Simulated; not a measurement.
# ZnCu2SnS4: convergence and level of theory in optics

How far do the settings move the optical read-outs of ZnCu2SnS4?

Method: DFT, PBE, plane-wave PAW, default files, scalar-relativistic, independent-particle optical response without local fields.

### 1. Set-up

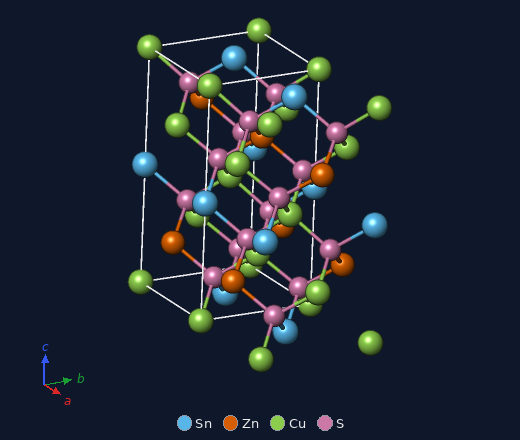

The starting structure, seen slightly off an axis (tin blue, zinc orange, copper green, sulfur pink). 2×1×1 cells are drawn. This picture shows the conventional cell, with its axes. Bonds to atoms that aren't drawn are left out. Some periodic images of atoms are drawn too.

### 2. Spectrum

The spectrum is a sum over vertical transitions between filled and empty bands at the fixed density, so many empty bands are needed.

input.yaml

```yaml
crystal:
  lattice:
    - [-2.7171, 2.7171, 5.4248]
    - [2.7171, -2.7171, 5.4248]
    - [2.7171, 2.7171, -5.4248]
  atoms:
    - { symbol: Sn, position: [0.5, 0.5, 0.0] }
    - { symbol: Zn, position: [0.25, 0.75, 0.5] }
    - { symbol: Cu, position: [0.75, 0.25, 0.5] }
    - { symbol: Cu, position: [0.0, 0.0, 0.0] }
    - { symbol: S, position: [0.62799, 0.62839, 0.5128] }
    - { symbol: S, position: [0.88481, 0.37201, 0.0004] }
    - { symbol: S, position: [0.11559, 0.11519, 0.4872] }
    - { symbol: S, position: [0.37161, 0.88441, 0.9996] }
kpoints:
  mp_grid: { grid: [6, 6, 6] }
scf:
  occupations: { method: gaussian, width: 0.02 }
hamiltonian:
  xc: pbe
  pseudopotentials: { kind: paw }
output:
  optics:
    e_range: [0, 14]
    de: 0.05
    sigma: 0.15
    nscf_kmesh: { grid: [6, 6, 6] }
    bands: { spectra_wanted_up_to: 14 }
```

On the command line:

```
$ dft run input.yaml --threads 4 --pin off --max-ram 8192MiB --backend cpu --events-out ev --progress --plain --runs-dir out
```

Numbers of over 12 decimals in the logs are rounded to 6 here.

The log of the run:

```text
[...]
Crystal: 8 atoms, lattice volume = 160.197 Å³
Basis set: ecut = 420 eV, 3083 PW (Γ)
Bands: 53, of which v1, the nominal top of the filled ones, is band 44 counted from 1 (43 counted from 0)
[...]
Space group: I-4 (ITA 82), of the structure as read, at distance tolerance 5.4e-5 Å
k-points: 36 of 216 (time reversal used)
[...]
preconditioner: auto → Resta (q_TF=auto, 2.469 Å⁻¹)  ε∞=5.8  [insulator: Δε(μ)=0.299 eV  Ē_g=11.368 eV  σ=0.020 eV  W_gap=1.00  n_scr=36 (ndim 8)  ℏωp=24.9 eV  f_vac=0.037  D(μ)=0.00/eV (n_scr^D=0)  ε∞_Penn≈5.8]
[...]
SCF 1 converged in 13 iterations: F = -26205.464625 eV  dr2 = 9.51e-12
[...]
SCF converged after 13 iterations
Free energy (F): -26205.464625 eV
[...]
Fermi energy:    8.211402 eV
[...]
(head of the table of spectra)
# eps_inf(xx yy zz) = 10.993508 10.993508 11.194870
# eps_inf_bands = all
# eps_inf_summed_bands(xx yy zz) = 10.889919 10.889919 11.091281
# eps_inf_completed(xx yy zz) = 10.993508 10.993508 11.194870
# k_sum = mesh_cells
# eps2_relative_error = 0.0005
# eps_inf_relative_error = 0.0037
# f_sum_n_eff(xx yy zz) = 36.879312 36.879312 36.881066 of n_electrons = 88.000000
# f_sum_n_eff_momentum_only(xx yy zz) = 37.817601 37.817601 37.817246
# n_bands = 98
# n_bands_set_by = photon_energy
# valid_up_to_ev = 21.144418
# evaluated_top_ev = 136.000000
# all_electron_strengths = true
# band_completion = completed
# lanczos_steps = 9
# wanted_up_to_ev = 14.000000
# change_inside_cells = 0.0002 (estimated)
```

Run time: 3 min. Hardware: 4 threads of Arm Neoverse V2, shared host; peak memory 2.4 GiB; 11 min of CPU time.

Numbers from this step:

| Quantity | Value |
| --- | --- |
| electronic dielectric constant ε∞, mean over x, y and z (by symmetry where fewer were run) | 11.06 |
| absorption onset, first axis (α over 10⁴ cm⁻¹, or the direct gap if that lies higher) | 0.4745 eV |
| main peak of Im epsilon, first axis | 6.635 eV |
| photocurrent from vertical transitions in a film 500 nm thick on a perfect mirror (two passes), AM1.5G, no front reflection, all carriers collected | 65.40 mA/cm² |
| least direct gap on the mesh | 0.2916 eV |
| bands summed | 98 |
| spectra valid up to | 21.14 eV |
| program's estimate of the k-sum error in Im epsilon | 0.05 % |
| electrons in the f-sum | 36.88 |

The Im ε has structure finer than the step of the table below, so its rows give means over 1 eV, whole bins alone (the curve runs from 0 to 14 eV). Peaks (eV: height): E ∥ x or y 1.6: 7.75, 4.4: 9.38, 6.7: 9.89; E ∥ z 1.7: 6.54, 4.4: 8.51, 6.1: 12.5.

Table of Im ε by photon energy; means over each step:

```csv
photon energy (eV),E ∥ x or y,E ∥ z
1,2.93,2.75
2,5.16,4.79
3,3.94,4.21
4,7.15,7.25
5,7.06,5.65
6,8.18,10.1
7,8.76,7.94
8,5.66,5.19
9,4.44,4.83
10,3.02,3.16
11,2.01,1.94
12,1.40,1.41
13,1.11,1.16
```

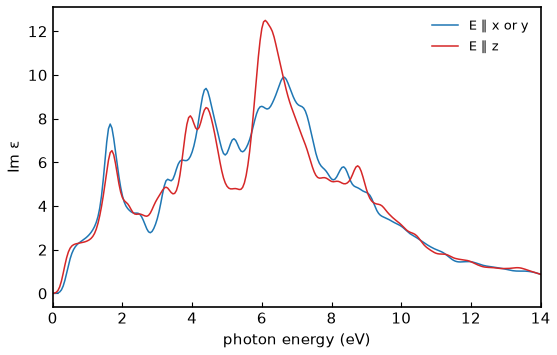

Im ε against photon energy.

### 3. Functional LDA

The cell stays as it is, so only the potential changes with the functional.

This step: DFT, LDA, plane-wave PAW, default files, scalar-relativistic, independent-particle optical response without local fields.

Changes to input.yaml since step 2:

```diff
@@ -19,3 +19,3 @@
 hamiltonian:
-  xc: pbe
+  xc: lda
   pseudopotentials: { kind: paw }
```

The log of the run:

```text
[...]
Crystal: 8 atoms, lattice volume = 160.197 Å³
Basis set: ecut = 420 eV, 3083 PW (Γ)
Bands: 53, of which v1, the nominal top of the filled ones, is band 44 counted from 1 (43 counted from 0)
[...]
k-points: 36 of 216 (time reversal used)
[...]
SCF 1 converged in 14 iterations: F = -25719.004441 eV  dr2 = 8.29e-12
[...]
SCF converged after 14 iterations
Free energy (F): -25719.004441 eV
[...]
Fermi energy:    7.800603 eV
[...]
(head of the table of spectra)
# eps_inf(xx yy zz) = 12.348913 12.348913 13.016835
# eps_inf_bands = all
# eps_inf_summed_bands(xx yy zz) = 12.244603 12.244603 12.912522
# eps_inf_completed(xx yy zz) = 12.348913 12.348913 13.016835
# k_sum = mesh_cells
# eps2_relative_error = 0.0005
# eps_inf_relative_error = 0.0037
# f_sum_n_eff(xx yy zz) = 36.844070 36.844070 36.848478 of n_electrons = 88.000000
# f_sum_n_eff_momentum_only(xx yy zz) = 37.954141 37.954141 37.957888
# n_bands = 98
# n_bands_set_by = photon_energy
# valid_up_to_ev = 21.031322
# evaluated_top_ev = 135.100000
# all_electron_strengths = true
# band_completion = completed
# lanczos_steps = 9
# wanted_up_to_ev = 14.000000
# change_inside_cells = 0.0002 (estimated)
```

The job ended after 6.1 min (4 threads; peak memory 2.5 GiB; 23 min of CPU time).

Read-outs, printed or worked out from the files:

```
electronic dielectric constant ε∞, mean over x, y and z (by symmetry where fewer were run)                                                          : 12.57
absorption onset, first axis (α over 10⁴ cm⁻¹, or the direct gap if that lies higher)                                                               : 0.3831 eV
main peak of Im epsilon, first axis                                                                                                                 : 6.507 eV
photocurrent from vertical transitions in a film 500 nm thick on a perfect mirror (two passes), AM1.5G, no front reflection, all carriers collected : 66.73 mA/cm²
least direct gap on the mesh                                                                                                                        : 0.1822 eV
spectra valid up to                                                                                                                                 : 21.03 eV
electrons in the f-sum                                                                                                                              : 36.84
```

The Im ε, E ∥ x or y has structure finer than the step of the table below, so its rows give means over 1 eV, whole bins alone (the curve runs from 0 to 14 eV). Peaks (eV: height): base run 1.6: 7.75, 4.4: 9.38, 6.7: 9.89; functional LDA 1.6: 8.48, 4.3: 9.85, 6.5: 10.2.

The runs together, line E ∥ x or y. Table of Im ε, E ∥ x or y by photon energy; means over each step:

```csv
photon energy (eV),base run,functional LDA
1,2.93,3.56
2,5.16,5.40
3,3.94,4.52
4,7.15,7.73
5,7.06,7.38
6,8.18,8.77
7,8.76,8.54
8,5.66,5.48
9,4.44,4.21
10,3.02,2.87
11,2.01,1.91
12,1.40,1.33
13,1.11,1.04
```

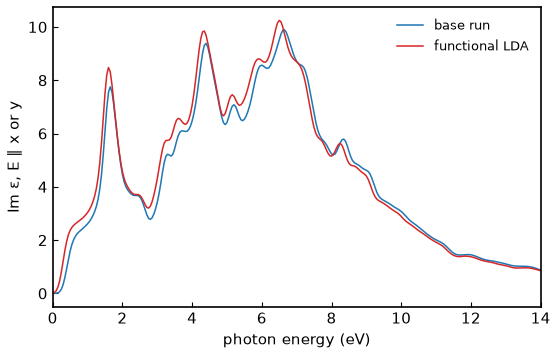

Im ε, E ∥ x or y, plotted against photon energy.

ε∞ goes from 11.1 to 12.6, the least direct gap goes from 0.292 to 0.182 eV, the onset goes from 0.474 to 0.383 eV and the main peak goes from 6.64 to 6.51 eV, at 2.0 times the base run's time.

### 4. Functional r2SCAN

r2SCAN is a meta-GGA; through the kinetic-energy density it tends to open gaps somewhat over a GGA.

This step: DFT, r2SCAN, plane-wave PAW, default files, scalar-relativistic, independent-particle optical response without local fields.

Changes to input.yaml since step 3:

```diff
@@ -19,3 +19,3 @@
 hamiltonian:
-  xc: lda
+  xc: r2scan
   pseudopotentials: { kind: paw }
```

The log of the run:

```text
[...]
Crystal: 8 atoms, lattice volume = 160.197 Å³
Basis set: ecut = 500 eV, 4055 PW (Γ), exchange–correlation on 200×200×200 points (64 copies of the dense FFT grid, shifted against one another)
Bands: 53, of which v1, the nominal top of the filled ones, is band 44 counted from 1 (43 counted from 0)
[...]
k-points: 36 of 216 (time reversal used)
[...]
SCF 1 converged in 15 iterations: F = -26254.602429 eV  dr2 = 6.45e-12
[...]
SCF converged after 15 iterations
Free energy (F): -26254.602429 eV
[...]
Fermi energy:    8.220989 eV
[...]
(head of the table of spectra)
# eps_inf(xx yy zz) = 8.789494 8.789494 8.727024
# eps_inf_bands = all
# eps_inf_summed_bands(xx yy zz) = 8.689880 8.689880 8.627404
# eps_inf_completed(xx yy zz) = 8.789494 8.789494 8.727024
# k_sum = mesh_cells
# eps2_relative_error = 0.0004
# eps_inf_relative_error = 0.0038
# f_sum_n_eff(xx yy zz) = 38.472242 38.472242 38.476547 of n_electrons = 88.000000
# f_sum_n_eff_momentum_only(xx yy zz) = 35.843990 35.843990 35.846577
# n_bands = 98
# n_bands_set_by = photon_energy
# valid_up_to_ev = 22.099677
# evaluated_top_ev = 140.850000
# all_electron_strengths = true
# band_completion = completed
# lanczos_steps = 9
# wanted_up_to_ev = 14.000000
# change_inside_cells = 0.0001 (estimated)
```

Elapsed: 4.8 min, on 4 threads; peak memory 2.8 GiB.

Numbers from this step:

| Item | Value |
| --- | --- |
| electronic dielectric constant ε∞, mean over x, y and z (by symmetry where fewer were run) | 8.769 |
| absorption onset, first axis (α over 10⁴ cm⁻¹, or the direct gap if that lies higher) | 0.7601 eV |
| main peak of Im epsilon, first axis | 7.119 eV |
| photocurrent from vertical transitions in a film 500 nm thick on a perfect mirror (two passes), AM1.5G, no front reflection, all carriers collected | 57.09 mA/cm² |
| least direct gap on the mesh | 0.6042 eV |
| spectra valid up to | 22.10 eV |
| program's estimate of the k-sum error in Im epsilon | 0.04 % |
| electrons in the f-sum | 38.47 |

The Im ε, E ∥ x or y has structure finer than the step of the table below, so its rows give means over 1 eV, whole bins alone (the curve runs from 0 to 14 eV). Peaks (eV: height): base run 1.6: 7.75, 4.4: 9.38, 6.7: 9.89; functional r2SCAN 1.9: 6.16, 4.8: 8.26, 7.1: 9.33.

The runs together, line E ∥ x or y. The Im ε, E ∥ x or y by photon energy; means over each step:

```csv
photon energy (eV),base run,functional r2SCAN
1,2.93,1.35
2,5.16,4.28
3,3.94,3.01
4,7.15,5.30
5,7.06,6.97
6,8.18,6.77
7,8.76,8.59
8,5.66,6.47
9,4.44,5.12
10,3.02,3.61
11,2.01,2.49
12,1.40,1.67
13,1.11,1.29
```

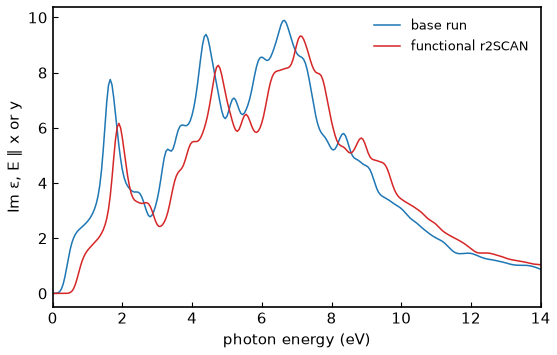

Im ε, E ∥ x or y, plotted against photon energy.

ε∞ goes from 11.1 to 8.77, the least direct gap goes from 0.292 to 0.604 eV, the onset goes from 0.474 to 0.760 eV and the main peak goes from 6.64 to 7.12 eV, at 1.6 times the base run's time.

[end of part 1 of 2]

[Logs are printed without paths, hosts, clocks, repeated set-up lines and the standing remarks that a program may print on its own settings, such as how far it seeks lower states.]

[Hosts, paths, dates, database ids (printed as entryN), source tags and the programs' standing remarks are cut or masked in the printed files.]
